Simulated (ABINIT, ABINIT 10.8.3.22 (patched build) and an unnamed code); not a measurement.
# Excitons of KI (Fm-3m): kernels and approximations

Aim: the absorption spectrum of KI (Fm-3m) with electron-hole interaction, and what each part of the kernel does.

Main program and level: ABINIT 10.8.3.22 (patched build) and the unnamed code; PBE and many-body steps on it, plane waves.

### 1. The starting structure

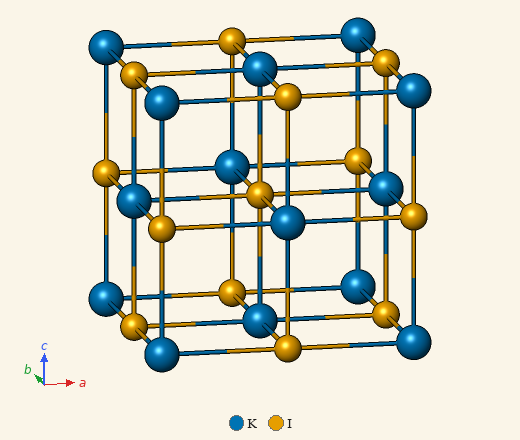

The starting structure, seen slightly off an axis (potassium blue, iodine orange). This picture shows the conventional cell, with its axes. Some periodic images of atoms are drawn too.

The cell and positions come from the Crystallography Open Database and are kept as given unless a step says otherwise. Spin-orbit coupling is left out unless a step names it.

### 2. Empty states on the mesh, 2×2×2 mesh, 55 bands

This step: ABINIT 10.8.3.22 (patched build); DFT, PBE, plane waves, norm-conserving pseudopotentials.

The sums over transitions need many empty states on a uniform mesh; this step solves for them.

The input, run.abi:

```
acell 3*1.0 Angstrom
rprim 
  0.000000000000 3.532775000000 3.532775000000
  3.532775000000 0.000000000000 3.532775000000
  3.532775000000 3.532775000000 -0.000000000000
ntypat 2
znucl 19 53
natom 2
typat 1 2
xred 
  0.000000000000 0.000000000000 0.000000000000
  0.500000000000 0.500000000000 0.500000000000
pp_dirpath "pseudos"
pseudos "K.upf, I.upf"
ecut 33
ngkpt 2 2 2
nshiftk 1
shiftk 0 0 0
kptopt 1
chksymbreak 0
iscf -2
irdden 1
istwfk *1
nband 55
nbdbuf 4
tolwfr 1e-09
nstep 60
prtvol 0
indata_prefix "in"
outdata_prefix "out"
tmpdata_prefix "tmp"
```

Launch:

```sh
abinit run.abi > log
```

Numbers of over 12 decimals in the logs are rounded to 6 here.

Output:

```text
.Version 10.8.3.22 of ABINIT. v10.8.2 released Aug 2026.

 Symmetries : space group Fm -3 m (#225); Bravais cF (face-center cubic)
[... echo of the input left out ...]
== DATASET  1 ==================================================================
-   mpi_nproc: 1, omp_nthreads: -1 (-1 if OMP is not activated)

--- !DatasetInfo
iteration_state: {dtset: 1, }
dimensions: {natom: 2, nkpt: 3, mband: 55, nsppol: 1, nspinor: 1, nspden: 1, mpw: 5434, }
cutoff_energies: {ecut:  33.0, pawecutdg:  -1.0, }
[...]
0.83167    0.83167    0.83167    0.93888    1.01370    1.01370    1.01370    1.05617
   1.06846    1.06846    1.06846    1.13393    1.13393    1.13393    1.14093    1.14093
   1.14093    1.17430    1.17430    1.17430    1.17557    1.20044    1.20124
 prteigrs : prtvol=0 or 1, do not print more k-points.

== END DATASET(S) ==============================================================
================================================================================

 -outvars: echo values of variables after computation  --------
            nband          55
             nkpt           3
          spgroup         225
 [... the other variables as echoed above ...]

 Calculation completed.
```

Wall time 20 s (1 MPI rank of Arm Neoverse V2, shared host); peak memory 0.08 GiB.

Numbers from this step:

- gap: 3.962 eV
- k of the valence top: 0, 0, 0
- k of the conduction bottom: 0, 0, 0
- least direct gap: 3.962 eV
- k points computed: 3
- lowest point of the top converged band, above the valence top: 31.84 eV

On this mesh the gap is 3.962 eV.

The density comes from a self-consistent run that is not shown.

### 3. Screening, 2×2×2 mesh, 51 bands, screening to 98 eV

The RPA dielectric matrix is built and inverted for each q.

This step: RPA screening on PBE, plane waves, norm-conserving pseudopotentials.

run.abi, as its differences from that of step 2:

```diff
@@ -20,10 +20,11 @@
 chksymbreak 0
-iscf -2
-irdden 1
 istwfk *1
-nband 55
-nbdbuf 4
-tolwfr 1e-09
-nstep 60
-prtvol 0
+occopt 1
+irdwfk 1
+optdriver 3
+nband 51
+ecuteps 3.6
+inclvkb 2
+awtr 1
+symchi 1
 indata_prefix "in"
```

Launch:

```sh
abinit run.abi > log
```

Output:

```text
.Version 10.8.3.22 of ABINIT. v10.8.2 released Aug 2026.

 Symmetries : space group Fm -3 m (#225); Bravais cF (face-center cubic)
[... echo of the input left out ...]
== DATASET  1 ==================================================================
-   mpi_nproc: 1, omp_nthreads: -1 (-1 if OMP is not activated)

--- !DatasetInfo
iteration_state: {dtset: 1, }
dimensions: {natom: 2, nkpt: 3, mband: 51, nsppol: 1, nspinor: 1, nspden: 1, mpw: 5434, }
cutoff_energies: {ecut:  33.0, pawecutdg:  -1.0, }
[...]
--------------------------------------------------------------------------------
[... chi0 elements left out ...]
 For q-point:  0.000010 0.000020 0.000030
  dielectric constant =   3.1980
  dielectric constant without local fields =   3.9037

  Average fulfillment of the sum rule on Im[epsilon] for q-point    1 :     61.56  [%]
[... wings left out ...]
  q-point number  2        q = ( 0.500000, 0.000000, 0.000000) [r.l.u.]
--------------------------------------------------------------------------------
[... chi0 elements left out ...]
  Average fulfillment of the sum rule on Im[epsilon] for q-point    2 :     72.08  [%]

 [... 1 further q-points ...]
```

Elapsed: 5.3 s, on 1 MPI rank; peak memory 0.21 GiB.

Numbers from this step:

```
ε∞ with local fields, on this mesh, along the program's q direction : 3.198
the same without local fields                                       : 3.904
plasma frequency                                                    : 15.82 eV
plane waves in the screening matrix                                 : 181
```

Local fields lower ε∞ by 18 %. On a Γ-centred mesh this coarse the value itself is usually too large, while a short band sum pulls it down.

### 4. Self-energy, 2×2×2 mesh, 51 bands, screening to 98 eV

The self-energy is evaluated for the states that the input lists, and the levels follow from it, in one-shot runs by the linearised quasiparticle equation.

This step: G0W0 on PBE, plane waves, norm-conserving pseudopotentials.

run.abi, as its differences from that of step 3:

```diff
@@ -23,8 +23,15 @@
 irdwfk 1
-optdriver 3
+optdriver 4
 nband 51
+gwcalctyp 0
+ecutsigx 33
+symsigma 1
+nkptgw 1
+kptgw 
+  0.0000000000 0.0000000000 0.0000000000
+bdgw 
+  6 12
 ecuteps 3.6
-inclvkb 2
-awtr 1
-symchi 1
+irdscr 1
+ppmodel 1
 indata_prefix "in"
```

Launch:

```sh
abinit run.abi > log
```

Output:

```text
.Version 10.8.3.22 of ABINIT. v10.8.2 released Aug 2026.

 Symmetries : space group Fm -3 m (#225); Bravais cF (face-center cubic)
[... echo of the input left out ...]
== DATASET  1 ==================================================================
-   mpi_nproc: 1, omp_nthreads: -1 (-1 if OMP is not activated)

--- !DatasetInfo
iteration_state: {dtset: 1, }
dimensions: {natom: 2, nkpt: 3, mband: 51, nsppol: 1, nspinor: 1, nspden: 1, mpw: 5434, }
cutoff_energies: {ecut:  33.0, pawecutdg:  -1.0, }
[...]
10   6.624  -7.721  -3.357  -2.652   0.847  -0.181  -6.271   1.450   8.074
       11   6.624  -7.721  -3.357  -2.652   0.847  -0.181  -6.271   1.450   8.074
       12   6.624  -7.721  -3.357  -2.652   0.847  -0.181  -6.271   1.450   8.074

== END DATASET(S) ==============================================================
================================================================================

 -outvars: echo values of variables after computation  --------
           etotal      0.0000000000E+00
            nband          51
             nkpt           3
          spgroup         225
 [... the other variables as echoed above ...]

 Calculation completed.
```

The job ended after 4 s (1 MPI rank; peak memory 0.22 GiB).

This step gave:

```yaml
g0w0_gap_on_the_points_computed: 5.588 eV
starting_gap_on_the_mesh: 3.962 eV
k_of_the_valence_top: 0, 0, 0
k_of_the_conduction_bottom: 0, 0, 0
least_direct_g0w0_gap_on_the_computed_points: 5.588 eV
```

The gap on the mesh goes from 3.96 eV to 5.59 eV, a correction of +1.63 eV.

The gap opens by 1.626 eV; the next steps shift the empty bands rigidly by 1.626 eV.

### 5. Excitons

Optical absorption needs the electron-hole interaction, solved here in a basis of vertical transitions on the mesh.

This step: Bethe-Salpeter equation on PBE with a scissors shift, plane waves, norm-conserving pseudopotentials.

run.abi, as its differences from that of step 4:

```diff
@@ -23,15 +23,17 @@
 irdwfk 1
-optdriver 4
-nband 51
-gwcalctyp 0
-ecutsigx 33
-symsigma 1
-nkptgw 1
-kptgw 
-  0.0000000000 0.0000000000 0.0000000000
-bdgw 
-  6 12
+optdriver 99
+bs_calctype 1
+mbpt_sciss 1.626 eV
+bs_loband 6
+nband 14
+bs_exchange_term 1
+bs_coulomb_term 11
+bs_coupling 0
+bs_algorithm 1
+bs_freq_mesh 0 12 0.1 eV
+zcut 0.15 eV
 ecuteps 3.6
+ecutwfn 16.5
+inclvkb 2
 irdscr 1
-ppmodel 1
 indata_prefix "in"
```

Launch:

```sh
abinit run.abi > log
```

Output:

```text
.Version 10.8.3.22 of ABINIT. v10.8.2 released Aug 2026.

 Symmetries : space group Fm -3 m (#225); Bravais cF (face-center cubic)
[... echo of the input left out ...]
== DATASET  1 ==================================================================
-   mpi_nproc: 1, omp_nthreads: -1 (-1 if OMP is not activated)

--- !DatasetInfo
iteration_state: {dtset: 1, }
dimensions: {natom: 2, nkpt: 3, mband: 14, nsppol: 1, nspinor: 1, nspden: 1, mpw: 1924, }
cutoff_energies: {ecut:  16.5, pawecutdg:  -1.0, }
electrons: {nelect:   1.60000000E+01, charge:   0.00000000E+00, occopt:   1.00000000E+00, tsmear:   1.00000000E-02, }

 Exciton: Calculation of dielectric properties by solving the Bethe-Salpeter equation
 in frequency domain and reciprocal space on a transitions basis set.
 Based on a program developed by L. Reining, V. Olevano, F. Sottile,
 S. Albrecht, and G. Onida. Incorporated in ABINIT by M. Giantomassi.

.Using double precision arithmetic ; gwpc =  8

[... cell and pseudopotentials left out ...]
--------------------------------------------------------------------------------

 ==== K-mesh for the wavefunctions ====
 Number of points in the irreducible wedge :     3
[... list of points left out ...]
 Together with 48 symmetry operations and time-reversal symmetry
 yields     8 points in the full Brillouin Zone.

 ==== Q-mesh for the screening function ====
 Number of points in the irreducible wedge :     3
[... list of points left out ...]
 Together with 48 symmetry operations and time-reversal symmetry
 yields     8 points in the full Brillouin Zone.

 vcoul_init : cutoff-mode = AUXILIARY_FUNCTION
 q-points for optical limit:   1
     1)      0.000010    0.000020    0.000030
 setmesh: FFT mesh size selected  =    25x   25x   25
          total number of points  =        15625

 ==== Fundamental parameters for the solution of the Bethe-Salpeter equation: ====
 Algorithm: Direct diagonalization.
 Dimension of the v, W matrices,  npweps  = 181
 Cutoff for the wavefunctions,    npwwfn  = 1917
 Number of k-points in the IBZ,   nkibz   = 3
 Highest empty band included,     nband   = 14
 === Spin UP ===
 Number of resonant transitions          144
 Lowest occupied state                   6
 Highest occupied state                  8
 Lowest unoccupied state                 9
 Highest unoccupied state                14
 Minimum frequency [eV]           Emin    =   0.00
 Maximum frequency [eV]           Emax    =  12.00
 Frequency step [eV]              dE      =   0.10
 Lorentzian broadening [eV]       eta     =   0.15
 RPA L0 with KS energies and KS wavefunctions
 Scissors operator energy [eV] =          1.63
 Local fields effects (v term) included
 Excitonic effects (W term) included
 Full W_GG' included
 W is read from an external SCR file
 Resonant-only calculation (Hermitian case)

 Calculating epsilon_Macro(q-->0,w), along the following directions:
 q = (  1.226886  0.000000  0.000000) [r.l.u.]
 q = (  0.000000  1.226886  0.000000) [r.l.u.]
 q = (  0.000000  0.000000  1.226886) [r.l.u.]
 q = (  0.000000  1.062515  1.062515) [r.l.u.]
 q = (  1.062515  0.000000  1.062515) [r.l.u.]
 q = (  1.062515  1.062515  0.000000) [r.l.u.]
 Number of electrons calculated from density =   15.9979; Expected =   16.0000
 average of density, n =  0.026884
 r_s =    2.0708
 omega_plasma =   15.8161 [eV]

. Writing resonant excitonic Hamiltonian on file out_BSR; file size=   0.00 [Gb].
 Direct diagonalization of the resonant excitonic Hamiltonian, Matrix size= 144
. Using LAPACK sequential version.
 Excitonic eigenvalues in eV up to n=   32
   4.31193   4.31892   4.31893   5.57842   5.62501   5.62512   5.72150   5.81475
   5.81487   6.02488   6.13699   6.23315   6.23319   6.26947   6.36839   6.36846
   6.40292   6.41115   6.45001   6.51191   6.53283   6.53312   6.62266   6.62279
   6.65846   6.70894   6.95945   7.01242   7.01275   7.01458   7.02135   7.02657

 First excitonic eigenvalue=    4.31 [eV]
 Last  excitonic eigenvalue=   11.07 [eV]

 GW  direct gap       5.59  0.00 [eV]
 EXC direct gap       4.31  0.00 [eV]
 EXC binding energy   1.28  0.00 [eV]

 Excitonic eigenvalues up to the GW energy gap [eV]
  1 (  4.31  0.00)
  2 (  4.32  0.00)
  3 (  4.32  0.00)
  4 (  5.58  0.00)

 Macroscopic dielectric function:
 omega [eV] <KS_RPA_nlf>  <GW_RPA_nlf>  <BSE>
   0.0000   3.4577   0.0000   2.9225   0.0000   3.3738   0.0000
   0.1000   3.4585   0.0024   2.9228   0.0011   3.3745   0.0022
   0.2000   3.4609   0.0048   2.9239   0.0021   3.3768   0.0045
   0.3000   3.4648   0.0072   2.9256   0.0032   3.3805   0.0068
   0.4000   3.4704   0.0096   2.9281   0.0042   3.3858   0.0091
   0.5000   3.4776   0.0121   2.9313   0.0053   3.3926   0.0115
   0.6000   3.4865   0.0147   2.9352   0.0064   3.4010   0.0139
   0.7000   3.4972   0.0173   2.9398   0.0075   3.4111   0.0164
   0.8000   3.5096   0.0201   2.9452   0.0087   3.4228   0.0190
   0.9000   3.5238   0.0229   2.9513   0.0098   3.4363   0.0216

 Writing KS-RPA macroscopic dielectric function without local fields to file: out_RPA_NLF_MDF
 Writing GW-RPA macroscopic dielectric function without local fields to file: out_GW_NLF_MDF
 Writing EXC Macroscopic dielectric function to file: out_EXC_MDF

== END DATASET(S) ==============================================================
================================================================================

 -outvars: echo values of variables after computation  --------
           etotal      0.0000000000E+00
            nband          14
             nkpt           3
          spgroup         225
 [... the other variables as echoed above ...]

 Calculation completed.
```

Wall time 3.8 s (1 MPI rank); peak memory 0.08 GiB.

Numbers from this step:

```yaml
direct_gap_of_the_transition_levels: 5.588 eV
transitions_in_the_window: 144
first_strong_exciton_over_a_fiftieth_of_the_strongest_listed: 4.312 eV
lowest_state: 4.312 eV
binding_of_the_lowest_state_below_the_direct_gap: 1.276 eV
coulomb_term_of_one_mesh_cell: 1.436 eV
```

The binding is 0.89 times the screened Coulomb term of one mesh cell (1.44 eV), so it is not shown settled.

The lowest state lies at 4.312 eV, 1.276 eV under the direct gap.

Lines within 3 meV are set at the lowest of them, and the highest group, which the list may cut short, is left out; lines within 3 meV are set at the lowest of them, and the highest group, which the list may cut short, is left out. Exciton lines, with heights relative to the strongest:

```csv
position (eV),lines merged,"oscillator strength, relative"
4.312,1,55
4.319,2,100
5.578,1,0.0
5.625,2,19
5.721,1,44
5.815,2,40
6.025,1,0.0
6.137,1,0.0
6.233,2,56
```

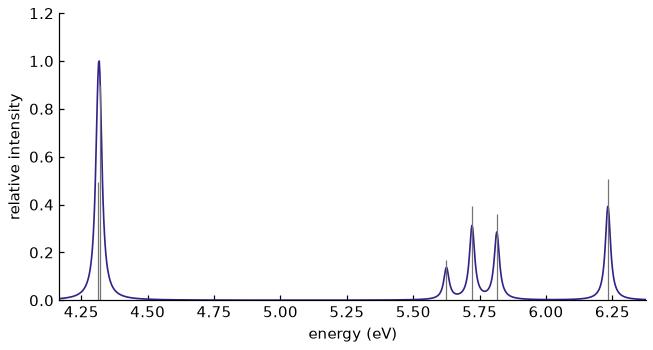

The exciton spectrum, broadened with Lorentzians of width 0.024 eV; bars mark the lines.

The ε₂ has structure finer than the step of the table below, so its rows give means over 0.5 eV, whole bins alone (the curve runs from 0 to 11.9 eV). Peaks (eV: height): BSE 4.30: 11.3, 5.80: 6.86, 6.20: 6.45, 7.30: 4.54, 7.80: 5.71, 9.30: 9.67; no electron-hole interaction 5.60: 6.45, 6.90: 7.12, 7.50: 11.0, 10.10: 11.5; Kohn-Sham, no shift 4.00: 6.12, 5.30: 7.44, 5.90: 10.8, 8.50: 11.6.

Mean over the three Cartesian directions of q; broadening 0.15 eV; transition window only. Limits: finite bands, cutoff and mesh; no spin-orbit coupling; coarse k mesh; exciton not shown settled in the k mesh. Table of ε₂ by photon energy; means over each step:

```csv
photon energy (eV),BSE,no electron-hole interaction,"Kohn-Sham, no shift"
0.5,0.0115,0.00532,0.0122
1.0,0.0246,0.0110,0.0261
1.5,0.0413,0.0175,0.0439
2.0,0.0656,0.0253,0.0705
2.5,0.107,0.0355,0.118
3.0,0.195,0.0497,0.238
3.5,0.479,0.0717,0.941
4.0,3.29,0.111,3.98
4.5,5.62,0.200,1.04
5.0,1.11,0.585,2.55
5.5,3.50,3.81,5.60
6.0,5.36,1.43,8.91
6.5,3.90,1.55,5.23
7.0,2.88,5.30,3.20
7.5,3.83,8.48,1.72
8.0,2.80,6.10,1.65
8.5,0.912,3.44,7.18
9.0,3.28,2.33,1.56
9.5,5.34,1.20,1.14
10.0,1.80,6.61,0.717
10.5,1.25,2.59,0.188
11.0,0.259,0.987,0.0995
11.5,0.123,1.02,0.0660
```

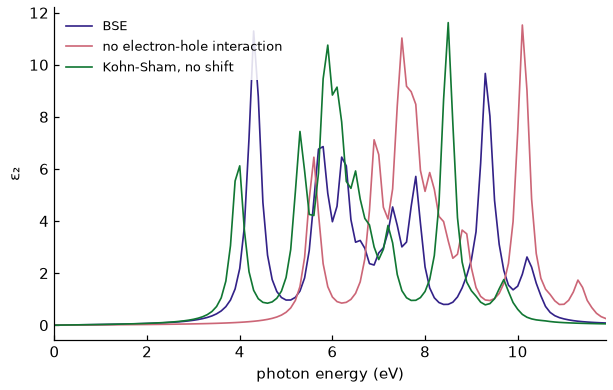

ε₂ against photon energy.

### 6. Triplet (no exchange term)

run.abi, as its differences from that of step 5:

```diff
@@ -27,4 +27,4 @@
 bs_loband 6
-nband 14
-bs_exchange_term 1
+nband 12
+bs_exchange_term 0
 bs_coulomb_term 11
@@ -32,3 +32,3 @@
 bs_algorithm 1
-bs_freq_mesh 0 12 0.1 eV
+bs_freq_mesh 0 10 0.1 eV
 zcut 0.15 eV
```

Launch:

```sh
abinit run.abi > log
```

Output:

```text
.Version 10.8.3.22 of ABINIT. v10.8.2 released Aug 2026.

 Symmetries : space group Fm -3 m (#225); Bravais cF (face-center cubic)
[... echo of the input left out ...]
== DATASET  1 ==================================================================
-   mpi_nproc: 1, omp_nthreads: -1 (-1 if OMP is not activated)

--- !DatasetInfo
iteration_state: {dtset: 1, }
dimensions: {natom: 2, nkpt: 3, mband: 12, nsppol: 1, nspinor: 1, nspden: 1, mpw: 1924, }
cutoff_energies: {ecut:  16.5, pawecutdg:  -1.0, }
electrons: {nelect:   1.60000000E+01, charge:   0.00000000E+00, occopt:   1.00000000E+00, tsmear:   1.00000000E-02, }

 Exciton: Calculation of dielectric properties by solving the Bethe-Salpeter equation
 in frequency domain and reciprocal space on a transitions basis set.
 Based on a program developed by L. Reining, V. Olevano, F. Sottile,
 S. Albrecht, and G. Onida. Incorporated in ABINIT by M. Giantomassi.

.Using double precision arithmetic ; gwpc =  8

[... cell and pseudopotentials left out ...]
--------------------------------------------------------------------------------

 ==== K-mesh for the wavefunctions ====
 Number of points in the irreducible wedge :     3
[... list of points left out ...]
 Together with 48 symmetry operations and time-reversal symmetry
 yields     8 points in the full Brillouin Zone.

 ==== Q-mesh for the screening function ====
 Number of points in the irreducible wedge :     3
[... list of points left out ...]
 Together with 48 symmetry operations and time-reversal symmetry
 yields     8 points in the full Brillouin Zone.

 vcoul_init : cutoff-mode = AUXILIARY_FUNCTION
 q-points for optical limit:   1
     1)      0.000010    0.000020    0.000030
 setmesh: FFT mesh size selected  =    25x   25x   25
[...]
average of density, n =  0.026884
 r_s =    2.0708
 omega_plasma =   15.8161 [eV]

. Writing resonant excitonic Hamiltonian on file out_BSR; file size=   0.00 [Gb].
 Direct diagonalization of the resonant excitonic Hamiltonian, Matrix size= 96
. Using LAPACK sequential version.
 Excitonic eigenvalues in eV up to n=   32
   4.21651   4.23040   4.23041   5.39860   5.43730   5.43732   5.48243   5.68005
   5.68017   6.01178   6.02557   6.13415   6.13418   6.19085   6.31275   6.31286
   6.34129   6.38016   6.41695   6.46762   6.49134   6.49136   6.55548   6.55549
   6.62274   6.65887   6.85250   6.85251   6.90598   6.92298   7.00061   7.00063

 First excitonic eigenvalue=    4.22 [eV]
 Last  excitonic eigenvalue=   10.18 [eV]

 GW  direct gap       5.59  0.00 [eV]
 EXC direct gap       4.22  0.00 [eV]
 EXC binding energy   1.37  0.00 [eV]

 Excitonic eigenvalues up to the GW energy gap [eV]
  1 (  4.22  0.00)
  2 (  4.23  0.00)
  3 (  4.23  0.00)
  4 (  5.40  0.00)
  5 (  5.44  0.00)
  6 (  5.44  0.00)
  7 (  5.48  0.00)

 Macroscopic dielectric function:
 omega [eV] <KS_RPA_nlf>  <GW_RPA_nlf>  <BSE>
   0.0000   3.3255   0.0000   2.8143   0.0000   3.5481   0.0000
   0.1000   3.3263   0.0023   2.8146   0.0010   3.5490   0.0029
   0.2000   3.3286   0.0046   2.8156   0.0020   3.5519   0.0058
[...]
0.8000   3.3758   0.0194   2.8362   0.0083   3.6111   0.0244
   0.9000   3.3896   0.0222   2.8421   0.0094   3.6285   0.0279

 Writing KS-RPA macroscopic dielectric function without local fields to file: out_RPA_NLF_MDF
 Writing GW-RPA macroscopic dielectric function without local fields to file: out_GW_NLF_MDF
 Writing EXC Macroscopic dielectric function to file: out_EXC_MDF

== END DATASET(S) ==============================================================
================================================================================

 -outvars: echo values of variables after computation  --------
           etotal      0.0000000000E+00
            nband          12
             nkpt           3
          spgroup         225
 [... the other variables as echoed above ...]

 Calculation completed.
```

It took 2.7 s on 1 MPI rank; peak memory 0.08 GiB.

The lowest triplet lies at 4.217 eV; without spin-orbit coupling triplets are dark, so no spectrum is read.

(Part 1 of 3 ends here.)

[Paths, hosts, dates, memory and timing lines, banners, echoed tables and standing remarks are left out of the program output.]

[Logs are printed without paths, hosts, clocks, repeated set-up lines and the standing remarks that a program may print on its own settings, such as how far it seeks lower states.]

[Runs of the session that timed out or met a known fault of the program may be left out.]

[Hosts, paths, dates, database ids (printed as entryN), source tags and the programs' standing remarks are cut or masked in the printed files.]

[G0W0 gaps are taken among the corrected bands and points alone; a level outside them can change the order at an edge.]

[Where the unnamed code stands beside ABINIT at settings called matched, ABINIT's density can come from a denser mesh and the files from another edition; pairs whose starting gaps differed by over 0.03 eV were left out, so agreement reads better than it is.]
